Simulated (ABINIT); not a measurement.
# Band structure of NaHO

NaHO in the trigonal space group R3m; a = 3.811 Å and c = 7.622 Å. The plot shows bands taken from an LDA calculation by ABINIT (a plane-wave cutoff of 1034 eV). Dots are the computed points. Zero is the top of the valence band.

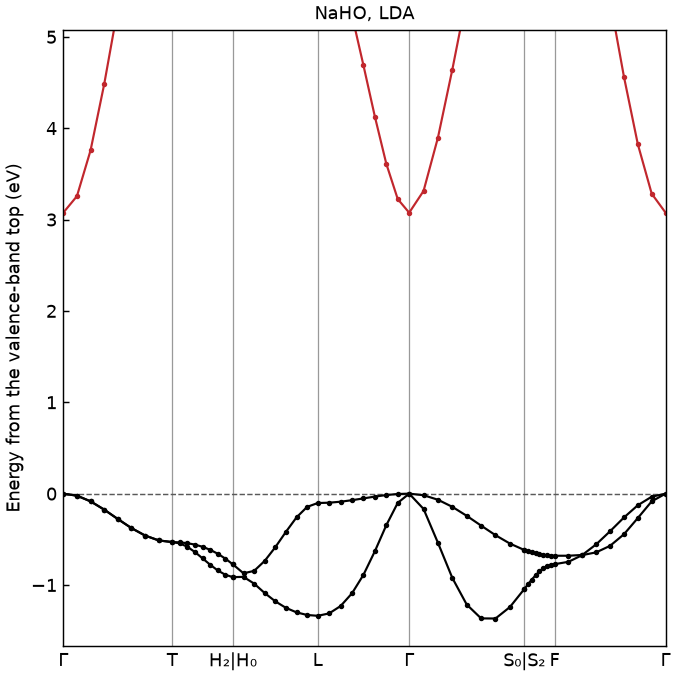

## Exercises

1. Where on the path is the highest filled state?
2. Where is the bottom of the conduction band?
3. Is the gap on this path direct, and how large is it?

## Answers

1. At Γ.
2. At Γ.
3. Direct, 3.07 eV.

LDA as a rule gives too small a gap, so the measured one is probably larger. Whether NaHO takes this structure at room conditions isn't tested here.

Wall times in the study that this comes from, which may hold more runs than are used here (ABINIT, LDA, NaHO, 3 atoms, cutoff 38 Ha), all on 1 thread of Arm Neoverse N1, shared host:

| run | k-mesh | wall time |
| --- | --- | --- |
| SCF | 6×6×6 | 50 s |
| bands | – | 36 s |

Each time is that of one step. Some steps read the files of earlier runs, which need not all be listed here.
